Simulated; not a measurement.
# Energies of collinear orders in MnPd

MnPd in the tetragonal space group P4/mmm; a = 2.877 Å and c = 3.585 Å. Several collinear patterns were run to self-consistency, and a Heisenberg model was made from the exchange couplings of one of them. Level: PBEsol.

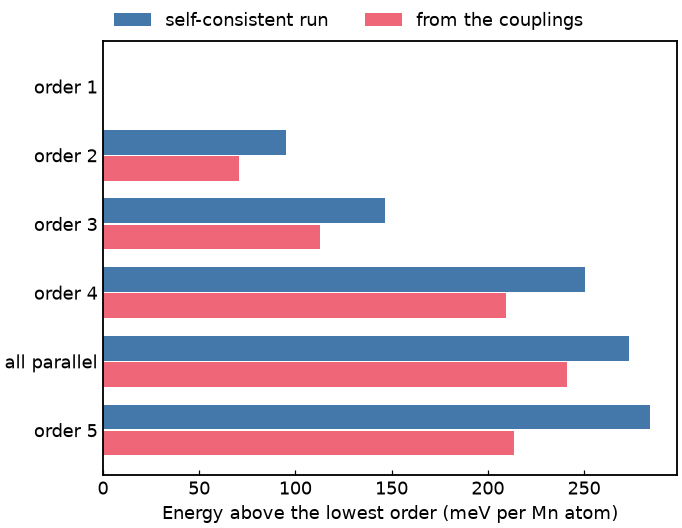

The table tells how many Mn neighbours at a given distance are antiparallel, for the strongest couplings that tell these orders apart (J in meV). Turning one neighbour from parallel to antiparallel adds 2J to the energy per atom. Other couplings, not listed, change the energies by up to 19.2 meV.

| order | of 4 at 2.88 Å (J = −23.3) | of 2 at 3.58 Å (J = 12.4) | of 4 at 4.07 Å (J = 3.46) | of 8 at 4.60 Å (J = −2.78) | of 8 at 5.42 Å (J = −2.60) | self-consistent (meV) | from couplings (meV) |
| --- | --- | --- | --- | --- | --- | --- | --- |
| order 1 | 4 | 0 | 0 | 8 | 0 | 0.00 | 0.00 |
| order 2 | 4 | 2 | 0 | 0 | 8 | 95.3 | 70.9 |
| order 3 | 2 | 0 | 4 | 4 | 8 | 146.8 | 112.8 |
| order 4 | 2 | 2 | 4 | 4 | 0 | 250.4 | 209.7 |
| all parallel | 0 | 0 | 0 | 0 | 0 | 273.3 | 241.1 |
| order 5 | 0 | 2 | 0 | 8 | 8 | 284.3 | 213.4 |

Of the six collinear orders, order 1 is lowest, 95.3 meV under order 2. Order 5 costs the most, 284.3 meV. Other patterns weren't tried. The couplings, taken from small rotations in the lowest state, give these energies only roughly: they are off by up to 70.9 meV, and they swap the parallel order and order 5. The measured Néel temperature is about 780 K (arXiv:2003.11569), though the pattern of that order isn't compared here.

Unless a measurement is named, the values are calculated.

Wall times of the underlying runs (PBEsol, spin-polarised, MnPd, cutoff 420 eV), all on 4 threads of Intel Xeon 6975P-C (Granite Rapids), shared host:

| run | atoms | k-mesh | wall time |
| --- | --- | --- | --- |
| SCF | 2 | 14×14×10 | 5.5 s |
| SCF | 4 | 13×13×13 | 6.7 s |
| SCF | 4 | 7×14×10 | 4.5 s |
| SCF | 4 | 13×10×10 | 7.5 s |
| SCF | 4 | 14×7×10 | 6.7 s |
| SCF | 4 | 14×14×5 | 4 s |
| SCF, exchange couplings and bands, from a saved state | 4 | 7×14×10 | 19 min |

Each time is that of one step. Some steps read the files of earlier runs, which need not all be listed here.
